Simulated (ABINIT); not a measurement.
Hubbard response calculation of NiS (part 1 of 4)

The run: hubbard response calculation of NiS (P6₃/mmc, 4 atoms in the cell). Method and program: Kohn-Sham DFT of a periodic cell, LDA, DFT+U, JTH PAW LDA v2.0, spin-polarised (ABINIT 10.8.3).

The structure derives from an entry of the Crystallography Open Database.

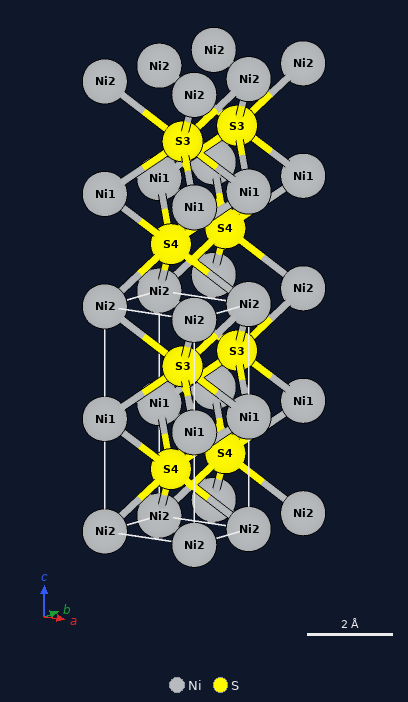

The structure as given in the input (ball-and-stick view of the cell of the calculation, repeated 1 × 2 × 2, seen slightly off an axis; atoms are numbered from 1 in the order of the input). An atom can appear more than once, as a periodic image.

## Input file
```
# Datasets
ndtset 3

# Pseudopotentials
pp_dirpath "./"
pseudos "Ni.LDA_PW-JTH.xml, S.LDA_PW-JTH.xml"

# Structure
acell 3*1.0
rprim
     6.4723119768     0.0000000000     0.0000000000
    -3.2361559884     5.6051865932     0.0000000000
     0.0000000000     0.0000000000    10.0911375055
ntypat 2
znucl 28 16
natom 4
typat 1 1 2 2
xred
            0.0            0.0            1/2
            0.0            0.0            0.0
            2/3            1/3            3/4
            1/3            2/3            1/4

# Plane-wave basis
ecut 41.0
pawecutdg 63.0

# k points
kptopt 2
ngkpt 4 4 2
nshiftk 1
shiftk 0.0 0.0 0.0

# Exchange and correlation
ixc 7

# Bands and occupations
nband 30
occopt 3
tsmear 0.00183747

# Spin
nsppol 2
spinat
     0.0000000000     0.0000000000     1.0000000000
     0.0000000000     0.0000000000     1.0000000000
     0.0000000000     0.0000000000     0.0000000000
     0.0000000000     0.0000000000     0.0000000000
nsym 1

# DFT+U
usepawu 1
lpawu 2 -1
upawu 0.0 0.0 eV
jpawu 0.0 0.0 eV
dmatpuopt 3

# SCF cycle
nstep 120
tolvrs 1.0e-9

# Output
prteig 0
prtebands 0
prtden 0
prtwf 0

# Linear response
irdwfk 1
macro_uj 4
pawujat 1
pawujv1 -0.1 eV
pawujv2 0.05 eV
pawujv3 0.1 eV
```

## File gs.abi
```
# Pseudopotentials
pp_dirpath "./"
pseudos "Ni.LDA_PW-JTH.xml, S.LDA_PW-JTH.xml"

# Structure
acell 3*1.0
rprim
     6.4723119768     0.0000000000     0.0000000000
    -3.2361559884     5.6051865932     0.0000000000
     0.0000000000     0.0000000000    10.0911375055
ntypat 2
znucl 28 16
natom 4
typat 1 1 2 2
xred
            0.0            0.0            1/2
            0.0            0.0            0.0
            2/3            1/3            3/4
            1/3            2/3            1/4

# Plane-wave basis
ecut 41.0
pawecutdg 63.0

# k points
kptopt 2
ngkpt 4 4 2
nshiftk 1
shiftk 0.0 0.0 0.0

# Exchange and correlation
ixc 7

# Bands and occupations
nband 30
occopt 3
tsmear 0.00183747

# Spin
nsppol 2
spinat
     0.0000000000     0.0000000000     1.0000000000
     0.0000000000     0.0000000000     1.0000000000
     0.0000000000     0.0000000000     0.0000000000
     0.0000000000     0.0000000000     0.0000000000
nsym 1

# DFT+U
usepawu 1
lpawu 2 -1
upawu 0.0 0.0 eV
jpawu 0.0 0.0 eV
dmatpuopt 3

# SCF cycle
nstep 120
tolvrs 1.0e-9

# Output
prteig 0
prtebands 0
prtden 0
```

Hardware: 1 thread of Arm Neoverse V1, 24 GiB of memory available, shared host.

Launch command:
```bash
abinit gs.abi > log 2>&1
ln -s gso_WFK runi_DS1_WFK
ln -s gso_WFK runi_DS2_WFK
ln -s gso_WFK runi_DS3_WFK
abinit run.abi > log 2>&1
lruj runo_DS1_LRUJ.nc runo_DS2_LRUJ.nc runo_DS3_LRUJ.nc > lruj.log 2>&1
```

## What the program printed
```
.Version 10.8.3 of ABINIT
 DATASET    1 : space group P1 (#  1); Bravais aP (primitive triclinic)
================================================================================
 Values of the parameters that define the memory need for DATASET  1.
     intxc =       0    ionmov =       0      iscf =      17    lmnmax =      18
     lnmax =       6     mgfft =      60  mpssoang =       3    mqgrid =    3606
     natom =       4  nloc_mem =       2    nspden =       2   nspinor =       1
    nsppol =       2      nsym =       1    n1xccc =       1    ntypat =       2
    occopt =       3   xclevel =       1
       mpw =        4596          nfft =       96000          nkpt =          20
 PAW method is used; the additional fine FFT grid is defined by:
   mgfftf=        75    nfftf =    172800
================================================================================
================================================================================

 DATASET    2 : space group P1 (#  1); Bravais aP (primitive triclinic)
================================================================================
 Values of the parameters that define the memory need for DATASET  2.
     intxc =       0    ionmov =       0      iscf =      17    lmnmax =      18
     lnmax =       6     mgfft =      60  mpssoang =       3    mqgrid =    3606
     natom =       4  nloc_mem =       2    nspden =       2   nspinor =       1
    nsppol =       2      nsym =       1    n1xccc =       1    ntypat =       2
    occopt =       3   xclevel =       1
       mpw =        4596          nfft =       96000          nkpt =          20
 PAW method is used; the additional fine FFT grid is defined by:
   mgfftf=        75    nfftf =    172800
================================================================================
================================================================================

 DATASET    3 : space group P1 (#  1); Bravais aP (primitive triclinic)
================================================================================
 Values of the parameters that define the memory need for DATASET  3.
     intxc =       0    ionmov =       0      iscf =      17    lmnmax =      18
     lnmax =       6     mgfft =      60  mpssoang =       3    mqgrid =    3606
     natom =       4  nloc_mem =       2    nspden =       2   nspinor =       1
    nsppol =       2      nsym =       1    n1xccc =       1    ntypat =       2
    occopt =       3   xclevel =       1
       mpw =        4596          nfft =       96000          nkpt =          20
 PAW method is used; the additional fine FFT grid is defined by:
   mgfftf=        75    nfftf =    172800
================================================================================
================================================================================

--------------------------------------------------------------------------------
------------- Echo of variables that govern the present computation ------------
--------------------------------------------------------------------------------
 -outvars: echo values of preprocessed input variables --------
            acell      1.0000000000E+00  1.0000000000E+00  1.0000000000E+00 Bohr
              amu      5.86900000E+01  3.20660000E+01
         atvshift1      -0.00367   -0.00367   -0.00367   -0.00367   -0.00367
                         0.00367    0.00367    0.00367    0.00367    0.00367
                         0.00000    0.00000    0.00000    0.00000    0.00000
                         0.00000    0.00000    0.00000    0.00000    0.00000
                         0.00000    0.00000    0.00000    0.00000    0.00000
                         0.00000    0.00000    0.00000    0.00000    0.00000
                         0.00000    0.00000    0.00000    0.00000    0.00000
                         0.00000    0.00000    0.00000    0.00000    0.00000
         atvshift2       0.00184    0.00184    0.00184    0.00184    0.00184
                        -0.00184   -0.00184   -0.00184   -0.00184   -0.00184
                         0.00000    0.00000    0.00000    0.00000    0.00000
                         0.00000    0.00000    0.00000    0.00000    0.00000
                         0.00000    0.00000    0.00000    0.00000    0.00000
                         0.00000    0.00000    0.00000    0.00000    0.00000
                         0.00000    0.00000    0.00000    0.00000    0.00000
                         0.00000    0.00000    0.00000    0.00000    0.00000
         atvshift3       0.00367    0.00367    0.00367    0.00367    0.00367
                        -0.00367   -0.00367   -0.00367   -0.00367   -0.00367
                         0.00000    0.00000    0.00000    0.00000    0.00000
                         0.00000    0.00000    0.00000    0.00000    0.00000
                         0.00000    0.00000    0.00000    0.00000    0.00000
                         0.00000    0.00000    0.00000    0.00000    0.00000
                         0.00000    0.00000    0.00000    0.00000    0.00000
                         0.00000    0.00000    0.00000    0.00000    0.00000
           diemix      4.50000000E-01
        dmatpuopt           3
             ecut      4.10000000E+01 Hartree
           irdwfk           1
              ixc           7
           jdtset        1    2    3
           kptopt           2
         kptrlatt        4    0    0      0    4    0      0    0    2
          kptrlen      2.01822750E+01
            lpawu           2      -1
         macro_uj        4
            natom           4
            nband          30
        natvshift        5
           ndtset           3
            ngfft          40      40      60
          ngfftdg          48      48      75
             nkpt          20
           nspden           2
           nsppol           2
            nstep         120
             nsym           1
           ntypat           2
           occopt           3
        pawecutdg      6.30000000E+01 Hartree
           pawujv1    -3.6749322176E-03 Hartree
           pawujv2     1.8374661088E-03 Hartree
           pawujv3     3.6749322176E-03 Hartree
           prtden           0
        prtebands           0
           prteig           0
            prtwf           0
            rprim      6.4723119768E+00  0.0000000000E+00  0.0000000000E+00
                      -3.2361559884E+00  5.6051865932E+00  0.0000000000E+00
                       0.0000000000E+00  0.0000000000E+00  1.0091137506E+01
          spgroup           1
           spinat      0.0000000000E+00  0.0000000000E+00  1.0000000000E+00
                       0.0000000000E+00  0.0000000000E+00  1.0000000000E+00
                       0.0000000000E+00  0.0000000000E+00  0.0000000000E+00
                       0.0000000000E+00  0.0000000000E+00  0.0000000000E+00
           tolvrs      1.00000000E-09
           tsmear      1.83747000E-03 Hartree
            typat      1  1  2  2
          usepawu           1
           useylm           1
           xangst      0.0000000000E+00  0.0000000000E+00  2.6699999982E+00
                       0.0000000000E+00  0.0000000000E+00  0.0000000000E+00
                       1.7124999988E+00  9.8871233532E-01  4.0049999973E+00
                      -6.3375230946E-17  1.9774246706E+00  1.3349999991E+00
            xcart      0.0000000000E+00  0.0000000000E+00  5.0455687527E+00
                       0.0000000000E+00  0.0000000000E+00  0.0000000000E+00
                       3.2361559884E+00  1.8683955311E+00  7.5683531291E+00
                      -1.1976182965E-16  3.7367910621E+00  2.5227843764E+00
             xred      0.0000000000E+00  0.0000000000E+00  5.0000000000E-01
                       0.0000000000E+00  0.0000000000E+00  0.0000000000E+00
                       6.6666666667E-01  3.3333333333E-01  7.5000000000E-01
                       3.3333333333E-01  6.6666666667E-01  2.5000000000E-01
            znucl       28.00000   16.00000

================================================================================

 chkinp: Checking input parameters for consistency, jdtset=   1.

 chkinp: Checking input parameters for consistency, jdtset=   2.

 chkinp: Checking input parameters for consistency, jdtset=   3.

================================================================================
== DATASET  1 ==================================================================

--- !DatasetInfo
iteration_state: {dtset: 1, }
dimensions: {natom: 4, nkpt: 20, mband: 30, nsppol: 2, nspinor: 1, nspden: 2, mpw: 4596, }
cutoff_energies: {ecut:  41.0, pawecutdg:  63.0, }
electrons: {nelect:   4.80000000E+01, charge:   0.00000000E+00, occopt:   3.00000000E+00, tsmear:   1.83747000E-03, }
meta: {optdriver: 0, ionmov: 0, optcell: 0, iscf: 17, paral_kgb: 0, }
...

 Exchange-correlation functional for the present dataset will be:
  LDA: Perdew-Wang 92 LSD fit to Ceperley-Alder data - ixc=7
  J.P.Perdew and Y.Wang, PRB 45, 13244 (1992)

 Real(R)+Recip(G) space primitive vectors, cartesian coordinates (Bohr,Bohr^-1):
 R(1)=  6.4723120  0.0000000  0.0000000  G(1)=  0.1545043  0.0892031  0.0000000
 R(2)= -3.2361560  5.6051866  0.0000000  G(2)=  0.0000000  0.1784062  0.0000000
 R(3)=  0.0000000  0.0000000 10.0911375  G(3)=  0.0000000  0.0000000  0.0990969
 Unit cell volume ucvol=  3.6609150E+02 bohr^3
 Angles (23,13,12)=  9.00000000E+01  9.00000000E+01  1.20000000E+02 degrees

 Coarse grid specifications (used for wave-functions):

 getcut: wavevector=  0.0000  0.0000  0.0000  ngfft=  40  40  60
         ecut(hartree)=     41.000   => boxcut(ratio)=   2.06279

 Fine grid specifications (used for densities):

 getcut: wavevector=  0.0000  0.0000  0.0000  ngfft=  48  48  75
         ecut(hartree)=     63.000   => boxcut(ratio)=   2.05237

--- Pseudopotential description ------------------------------------------------
- pspini: atom type   1  psp file is ./Ni.LDA_PW-JTH.xml
 Pseudopotential format is: paw10
 basis_size (lnmax)=  6 (lmn_size= 18), orbitals=   0   0   1   1   2   2
 Spheres core radius: rc_sph= 1.81432190
 Shapefunction is SIN type: shapef(r)=[sin(pi*r/rshp)/(pi*r/rshp)]**2
 Radius for shape functions =  1.60094920
 Compensation charge density is not taken into account in XC energy/potential

- pspini: atom type   2  psp file is ./S.LDA_PW-JTH.xml
 Pseudopotential format is: paw10
 basis_size (lnmax)=  4 (lmn_size=  8), orbitals=   0   0   1   1
 Spheres core radius: rc_sph= 1.90380259
 Shapefunction is SIN type: shapef(r)=[sin(pi*r/rshp)/(pi*r/rshp)]**2
 Radius for shape functions =  1.40128485
 Compensation charge density is not taken into account in XC energy/potential

   2.36184492E+03                                ecore*ucvol(ha*bohr**3)
--------------------------------------------------------------------------------

-inwffil : will read wavefunctions from disk file runi_DS1_WFK

 ******************************************
 DFT+U Method used: FLL
 ******************************************

================================================================================

--- !BeginCycle
iteration_state: {dtset: 1, }
solver: {iscf: 17, nstep: 120, nline: 4, wfoptalg: 10, }
tolerances: {tolvrs: 1.00E-09, }
...
```

The ABINIT run behind this (4 atoms in its input) took 23 min (wall time) on one thread of Arm Neoverse V1. The machine was shared with other jobs, which can slow a run.
